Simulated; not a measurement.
# GaP: density of states around the gap, and what it means for S

GaP, hexagonal, space group P6₃mc (No. 186); a = 3.799 Å and c = 6.265 Å. Bands from the unnamed code (r²SCAN, 18 × 18 × 8 k-points) were interpolated to a fine mesh. Transport follows from them with one relaxation time τ for all states and with bands that stay as they are when carriers are added. The cell was relaxed with LDA.

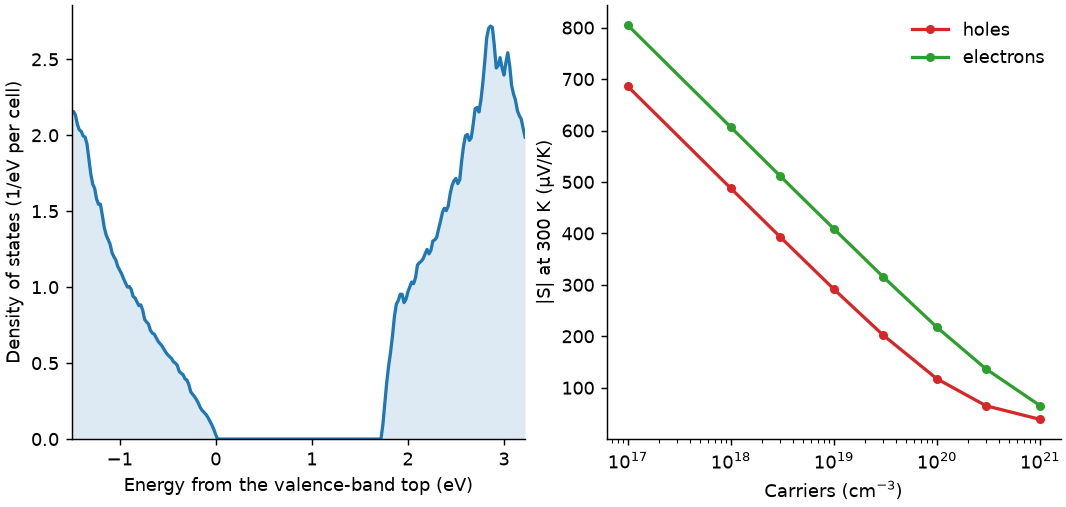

The computed gap is 1.74 eV; gaps from r²SCAN are as a rule too small. Within 0.3 eV of the edges of the gap the cell has 0.062 states below and 0.22 above, both spins counted. Where an edge holds more states, the same number of carriers leaves the Fermi level further out of the band, so |S| is larger for electrons: 218 against 117 µV/K for holes at 10²⁰ cm⁻³. GaP usually takes another structure.

Measured cost of this study's runs, whether or not they are used above (unnamed code, r2SCAN, GaP, 4 atoms, k-mesh 9×9×4, cutoff 500 eV), all on 2 threads of Arm Neoverse V2, shared host:

| run | dense mesh | runs | wall time |
| --- | --- | --- | --- |
| SCF | – | 1 | 7.6 s |
| SCF, dense-mesh levels and bands, from a saved state | 18×18×8 | 1 | 35 s |
| SCF and states at listed k-points, from a saved state | – | 3 | 9 to 34 s each |
